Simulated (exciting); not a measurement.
# AlNi (Pm-3m) in exciting: a series of runs, part 2 of 2

exciting sodium.

### Step 3. Band structure, LDA, collinear spin, ferromagnetic start

Input file input.xml:

```xml
<input>
  <title>AlNi</title>
  <structure speciespath="./" tshift="false">
    <crystal scale="1">
      <basevect>5.444300965047 0.000000000000 0.000000000000</basevect>
      <basevect>0.000000000000 5.444300965047 0.000000000000</basevect>
      <basevect>0.000000000000 0.000000000000 5.444300965047</basevect>
    </crystal>
    <species speciesfile="Ni.xml" rmt="2">
      <atom coord="0.500000000000 0.500000000000 0.500000000000" bfcmt="0 0 -8"/>
    </species>
    <species speciesfile="Al.xml" rmt="2">
      <atom coord="0.000000000000 0.000000000000 0.000000000000" bfcmt="0 0 0"/>
    </species>
  </structure>
  <groundstate do="fromscratch" ngridk="9 9 9" rgkmax="9" gmaxvr="14" lmaxapw="10" lmaxmat="10" lmaxvr="8" xctype="LDA_PW" stype="Fermi Dirac" swidth="0.00183747" nempty="24" ValenceRelativity="iora*" epsengy="1e-05" epspot="1e-05" maxscl="90" outputlevel="high">
    <spin reducebf="0.5"/>
  </groundstate>
  <properties>
    <bandstructure>
      <plot1d>
        <path steps="80">
          <point coord="0 0 0" label="G"/>
          <point coord="0 0.5 0" label="X"/>
          <point coord="0.5 0.5 0" label="M"/>
          <point coord="0 0 0" label="G"/>
          <point coord="0.5 0.5 0.5" label="R"/>
          <point coord="0 0.5 0" label="X" breakafter="true"/>
          <point coord="0.5 0.5 0" label="M"/>
          <point coord="0.5 0.5 0.5" label="R"/>
        </path>
      </plot1d>
    </bandstructure>
    <chargedensityplot>
      <plot3d>
        <box grid="15 15 15">
          <origin coord="0 0 0"/>
          <point coord="1 0 0"/>
          <point coord="0 1 0"/>
          <point coord="0 0 1"/>
        </box>
      </plot3d>
    </chargedensityplot>
    <elfplot>
      <plot3d>
        <box grid="15 15 15">
          <origin coord="0 0 0"/>
          <point coord="1 0 0"/>
          <point coord="0 1 0"/>
          <point coord="0 0 1"/>
        </box>
      </plot3d>
    </elfplot>
    <exccplot>
      <plot3d>
        <box grid="15 15 15">
          <origin coord="0 0 0"/>
          <point coord="1 0 0"/>
          <point coord="0 1 0"/>
          <point coord="0 0 1"/>
        </box>
      </plot3d>
    </exccplot>
  </properties>
</input>
```

Potentials or basis: all-electron LAPW+lo, shipped species files, valence relativity iora*.

Run with:

```
OMP_NUM_THREADS=1 exciting_smp
```

INFO.OUT:

```text
================================================================================
EXCITING SODIUM started
[... 10 lines left out ...]

 Lattice vectors (cartesian) :
      5.4443009650      0.0000000000      0.0000000000
      0.0000000000      5.4443009650      0.0000000000
      0.0000000000      0.0000000000      5.4443009650

 Reciprocal lattice vectors (cartesian) :
      1.1540848582      0.0000000000      0.0000000000
      0.0000000000      1.1540848582      0.0000000000
      0.0000000000      0.0000000000      1.1540848582

 Unit cell volume                           :     161.3713290895
 Brillouin zone volume                      :       1.5371393100

 Species :    1 (Ni)
     parameters loaded from                 :    Ni.xml
     name                                   :    nickel
     nuclear charge                         :     -28.00000000
     electronic charge                      :      28.00000000
     atomic mass                            :  106991.52300000
     muffin-tin radius                      :       2.00000000
     # of radial points in muffin-tin       :     350

     atomic positions (lattice) :
       1 :   0.50000000  0.50000000  0.50000000

     magnetic fields (cartesian) :
       1 :   0.00000000  0.00000000 -8.00000000

 Species :    2 (Al)
     parameters loaded from                 :    Al.xml
     name                                   :    aluminium
     nuclear charge                         :     -13.00000000
     electronic charge                      :      13.00000000
     atomic mass                            :   49184.33493000
     muffin-tin radius                      :       2.00000000
     # of radial points in muffin-tin       :     300

     atomic positions (lattice) :
       1 :   0.00000000  0.00000000  0.00000000

     magnetic fields (cartesian) :
       1 :   0.00000000  0.00000000  0.00000000

 Total number of atoms per unit cell        :       2

 Spin treatment                             :    spin-polarised
 Global magnetic field (cartesian) :        0.00000000   0.00000000   0.00000000
 collinear magnetisation in z-direction

 Number of Bravais lattice symmetries       :      48
 Number of crystal symmetries               :      48

 k-point grid                               :       9    9    9
 Total number of k-points                   :      35
 k-point set is reduced with crystal symmetries

 R^MT_min * |G+k|_max (rgkmax)              :       9.00000000
 Species with R^MT_min                      :       1 (Ni)
 Maximum |G+k| for APW functions            :       4.50000000
 Maximum |G| for potential and density      :      14.00000000
 Polynomial order for pseudochg. density    :       9

 G-vector grid sizes                        :      25    25    25
 Total number of G-vectors                  :    7497

 Maximum angular momentum used for
     APW functions                          :      10
     computing H and O matrix elements      :      10
     potential and density                  :       8
     inner part of muffin-tin               :       2

 Total nuclear charge                       :     -41.00000000
 Total electronic charge                    :      41.00000000
 Total core charge                          :      16.00000000
 Total valence charge                       :      25.00000000

 Effective Wigner radius, r_s               :       0.97945534

 Number of empty states                     :      24
 Total number of valence states             :      74

 Maximum Hamiltonian size                   :     284
 Maximum number of plane-waves              :     265
 Total number of local-orbitals             :      19

 Exchange-correlation type                  :       3
     Perdew-Wang, Phys. Rev. B 45, 13244 (1992)

 Smearing scheme                            :    Fermi-Dirac
 Smearing width                             :       0.00183747

 Using multisecant Broyden potential mixing
[... 6 lines left out ...]
* Groundstate module started                                                   *
********************************************************************************
 Output level for this task is set to high

++++++++++++++++++++++++++++++++++++++++++++++++++++++++++++++++++++++++++++++++
[... 5 lines left out ...]
+ SCF iteration number :    1                                                  +
++++++++++++++++++++++++++++++++++++++++++++++++++++++++++++++++++++++++++++++++
 Total energy                               :     -1767.61672001
 _______________________________________________________________
 Fermi energy                               :         0.32340913
 Kinetic energy                             :      1780.09987054
 Coulomb energy                             :     -3468.43513211
 Exchange energy                            :       -75.81950062
 Correlation energy                         :        -3.46195782
 No external B-field energy in total energy
 Sum of eigenvalues                         :      -998.54796836
 Effective potential energy                 :     -2778.64783890
 Coulomb potential energy                   :     -2673.73796201
 xc potential energy                        :      -104.90434760
 xc effective B-field energy                :        -0.00056410
 External B-field energy                    :         0.00000000
 Non-physical muffin-tin B-field energy     :        -0.00496519
 Hartree energy                             :       542.07858083
 Electron-nuclear energy                    :     -3757.89512367
 Nuclear-nuclear energy                     :      -252.61858927
 Madelung energy                            :     -2131.56615111
 Core-electron kinetic energy               :         0.00000000

 DOS at Fermi energy (states/Ha/cell)       :        16.75096632

 Electron charges :
     core                                   :        16.00000000
     core leakage                           :         0.00387979
     valence                                :        25.00000000
     interstitial                           :         3.34206627
     charge in muffin-tin spheres :
                  atom     1    Ni          :        26.82726282
                  atom     2    Al          :        10.83067091
     total charge in muffin-tins            :        37.65793373
     total charge                           :        41.00000000
[... 721 lines left out ...]
 Electron charges :
     core                                   :        16.00000000
     core leakage                           :         0.00385490
     valence                                :        25.00000000
     interstitial                           :         3.58155099
     charge in muffin-tin spheres :
                  atom     1    Ni          :        26.46048310
                  atom     2    Al          :        10.95796591
     total charge in muffin-tins            :        37.41844901
     total charge                           :        41.00000000

 Moments :
     interstitial                           :        -0.00000467
     moment in muffin-tin spheres :
                  atom     1    Ni          :         0.00003142
                  atom     2    Al          :        -0.00000128
     total moment in muffin-tins            :         0.00003014
     total moment                           :         0.00002547

 RMS change in effective potential (target) :  0.463150E-07  ( 0.100000E-04)
 Absolute change in total energy   (target) :  0.803086E-05  ( 0.100000E-04)
 Charge distance                   (target) :  0.151065E-07  ( 0.100000E-04)

++++++++++++++++++++++++++++++++++++++++++++++++++++++++++++++++++++++++++++++++
| Convergency criteria checked for the last 2 iterations                       +
| Convergence targets achieved. Performing final SCF iteration                 +
++++++++++++++++++++++++++++++++++++++++++++++++++++++++++++++++++++++++++++++++
 Total energy                               :     -1760.36905025
 _______________________________________________________________
 Fermi energy                               :         0.33494662
 Kinetic energy                             :      1783.96461461
 Coulomb energy                             :     -3465.43528788
 Exchange energy                            :       -75.44791065
 Correlation energy                         :        -3.45046633
 No external B-field energy in total energy
 Sum of eigenvalues                         :      -998.47104728
 Effective potential energy                 :     -2782.43566188
 Coulomb potential energy                   :     -2678.03642246
 xc potential energy                        :      -104.39923942
 xc effective B-field energy                :        -0.00000000
 External B-field energy                    :         0.00000000
 Non-physical muffin-tin B-field energy     :        -0.00000000
 Hartree energy                             :       534.78027615
 Electron-nuclear energy                    :     -3747.59697476
 Nuclear-nuclear energy                     :      -252.61858927
 Madelung energy                            :     -2126.41707665
 Core-electron kinetic energy               :         0.00000000

 DOS at Fermi energy (states/Ha/cell)       :        21.16864815

 Electron charges :
     core                                   :        16.00000000
     core leakage                           :         0.00385490
     valence                                :        25.00000000
     interstitial                           :         3.58155114
     charge in muffin-tin spheres :
                  atom     1    Ni          :        26.46048290
                  atom     2    Al          :        10.95796596
     total charge in muffin-tins            :        37.41844886
     total charge                           :        41.00000000

 Moments :
     interstitial                           :        -0.00000239
     moment in muffin-tin spheres :
                  atom     1    Ni          :         0.00001606
                  atom     2    Al          :        -0.00000065
     total moment in muffin-tins            :         0.00001541
     total moment                           :         0.00001301

++++++++++++++++++++++++++++++++++++++++++++++++++++++++++++++++++++++++++++++++
[... 9 lines left out ...]
| EXCITING SODIUM stopped                                                      =
================================================================================
```

Results:

```
Free energy                                       : -47902.0888 eV
Band gap on the k mesh                            : none (metal or under the smearing width)
Net moment                                        : 0.00 μB per cell
All electrons inside the program's atomic spheres : Ni 26.46; Al 10.96 (radii Ni 2.0, Al 2.0 bohr)
```

Levels at the corners of the path, in eV from the Fermi level:
Spin up:
```tsv
point	band 9	band 10	band 11	band 12	band 13	band 14	band 15	band 16
Γ	-3.26	-1.57	-1.57	-1.57	5.45	5.45	5.45	8.25
X	-2.79	-2.27	-2.27	-1.48	-0.67	8.37	9.96	9.96
M	-2.84	-2.84	-2.10	-2.10	-1.04	1.43	2.48	12.11
Γ	-3.26	-1.57	-1.57	-1.57	5.45	5.45	5.45	8.25
R	-4.11	-1.01	-1.01	2.02	2.02	2.02	3.57	4.50
X	-2.79	-2.27	-2.27	-1.48	-0.67	8.37	9.96	9.96
M	-2.84	-2.84	-2.10	-2.10	-1.04	1.43	2.48	12.11
R	-4.11	-1.01	-1.01	2.02	2.02	2.02	3.57	4.50
```
Spin down:
```csv
point,band 10,band 11,band 12,band 13,band 14,band 15
Γ,-1.57,-1.57,-1.57,5.45,5.45,5.45
X,-2.27,-2.27,-1.48,-0.67,8.37,9.96
M,-2.84,-2.10,-2.10,-1.04,1.43,2.48
Γ,-1.57,-1.57,-1.57,5.45,5.45,5.45
R,-1.01,-1.01,2.02,2.02,2.02,3.57
X,-2.27,-2.27,-1.48,-0.67,8.37,9.96
M,-2.84,-2.10,-2.10,-1.04,1.43,2.48
R,-1.01,-1.01,2.02,2.02,2.02,3.57
```

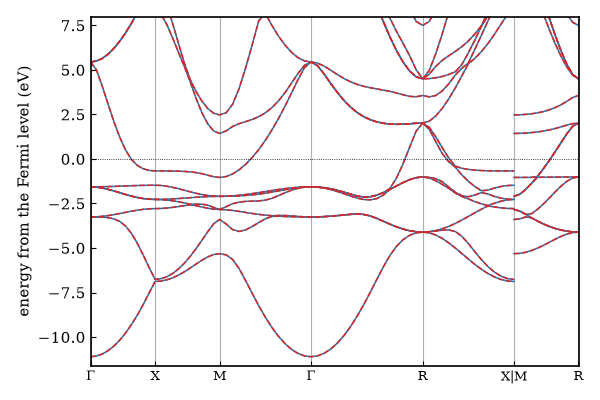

Bands along the path; spin up solid blue, spin down dashed red. Deeper bands lie below the picture.

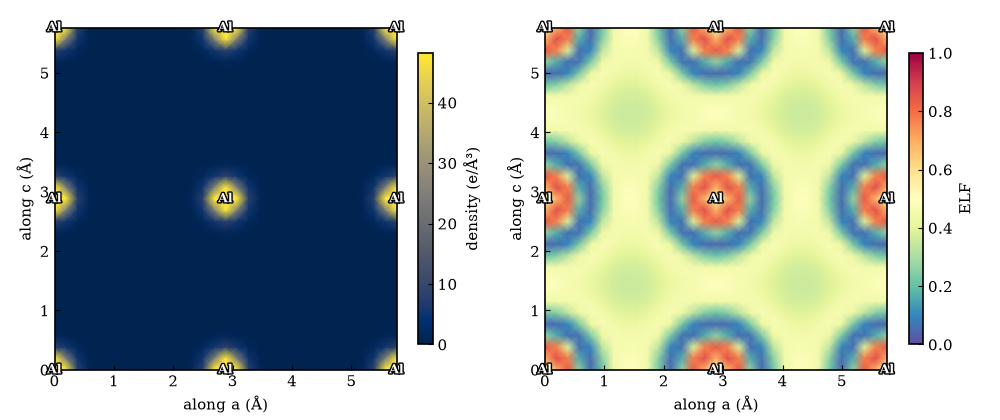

Density (left) and ELF (right) in the ac plane at y = 0.000 (fractional), which holds Al. Only atoms in the plane are labelled; the density scale stops at 48.22 e/Å³.

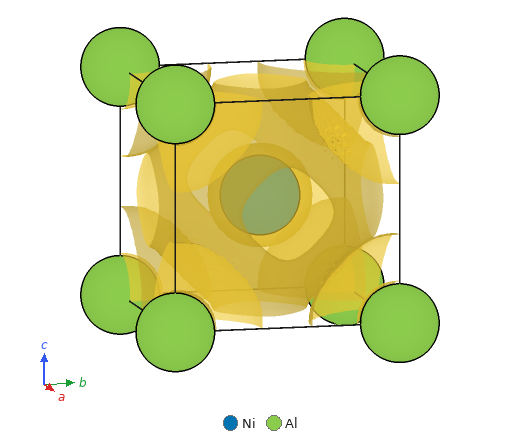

Surface of ELF = 0.41, just under the lower of the main maxima, in one cell; it is cut at the cell's faces.

ELF peaks at 0.48 on the Al–Al line, 1.3 Å from Al; 0.47 beside Al, off the lines to its neighbours, 1.2 Å from Al.

Caveat: the log's total energy holds no entropy term; the free energy is that total less TS from the occupations; the starting moments collapsed, and a magnetic state may lie lower.

### Step 4. Band structure, PBEsol, collinear spin, ferromagnetic start

Edit input.xml of step 3 so:

```diff
@@ -15,3 +15,3 @@
   </structure>
-  <groundstate do="fromscratch" ngridk="9 9 9" rgkmax="9" gmaxvr="14" lmaxapw="10" lmaxmat="10" lmaxvr="8" xctype="LDA_PW" stype="Fermi Dirac" swidth="0.00183747" nempty="24" ValenceRelativity="iora*" epsengy="1e-05" epspot="1e-05" maxscl="90" outputlevel="high">
+  <groundstate do="fromscratch" ngridk="9 9 9" rgkmax="9" gmaxvr="14" lmaxapw="10" lmaxmat="10" lmaxvr="8" xctype="GGA_PBE_SOL" stype="Fermi Dirac" swidth="0.00183747" nempty="24" ValenceRelativity="iora*" epsengy="1e-05" epspot="1e-05" maxscl="90" outputlevel="normal">
     <spin reducebf="0.5"/>
```

Potentials or basis: all-electron LAPW+lo, shipped species files, valence relativity iora*.

Run with:

```
OMP_NUM_THREADS=1 exciting_smp
```

INFO.OUT:

```text
================================================================================
EXCITING SODIUM started
[... 10 lines left out ...]

 Lattice vectors (cartesian) :
      5.4443009650      0.0000000000      0.0000000000
      0.0000000000      5.4443009650      0.0000000000
      0.0000000000      0.0000000000      5.4443009650

 Reciprocal lattice vectors (cartesian) :
      1.1540848582      0.0000000000      0.0000000000
      0.0000000000      1.1540848582      0.0000000000
      0.0000000000      0.0000000000      1.1540848582
[... 834 lines left out ...]
| Convergency criteria checked for the last 2 iterations                       +
| Convergence targets achieved. Performing final SCF iteration                 +
++++++++++++++++++++++++++++++++++++++++++++++++++++++++++++++++++++++++++++++++
 Total energy                               :     -1709.21599667
 _______________________________________________________________
 Fermi energy                               :         0.80370257
 Kinetic energy                             :      1736.10905849
 Coulomb energy                             :     -3371.22956183
 Exchange energy                            :       -72.08761904
 Correlation energy                         :        -2.00787429
 No external B-field energy in total energy
[... 14 lines left out ...]
 Moments :
     interstitial                           :         0.00000000
     moment in muffin-tin spheres :
                  atom     1    Ni          :         0.00000000
                  atom     2    Al          :         0.00000000
     total moment in muffin-tins            :         0.00000000
     total moment                           :         0.00000000

++++++++++++++++++++++++++++++++++++++++++++++++++++++++++++++++++++++++++++++++
[... 7 lines left out ...]

--------------------------------------------------------------------------------
- CAUTION! Warnings have been written in file WARNING.OUT !                    -
--------------------------------------------------------------------------------
================================================================================
| EXCITING SODIUM stopped                                                      =
================================================================================
```

The run converged, but a check on its numbers failed (symmetry, net force, bounds or a known fault of this set-up), so they aren't taken as properties of the crystal.

Caveat: the deep levels don't match the atoms' shells, a sign that the basis lost a shell or filled one twice; the log's total energy holds no entropy term; the free energy is that total less TS from the occupations; the starting moments collapsed, and a magnetic state may lie lower.

### Step 5. The reference run

An earlier run on the cell as given: functional PBE; potentials or basis all-electron LAPW+lo, shipped species files, valence relativity iora*; rgkmax 9; k mesh 9 × 9 × 9; occupations fermi-dirac, width 0.05 eV; collinear spin, ferromagnetic start.

- Band gap on the k mesh: none (metal or under the smearing width)
- Net moment: 0.00 μB per cell
- All electrons inside the program's atomic spheres: Ni 26.44; Al 10.95 (radii Ni 2.0, Al 2.0 bohr)
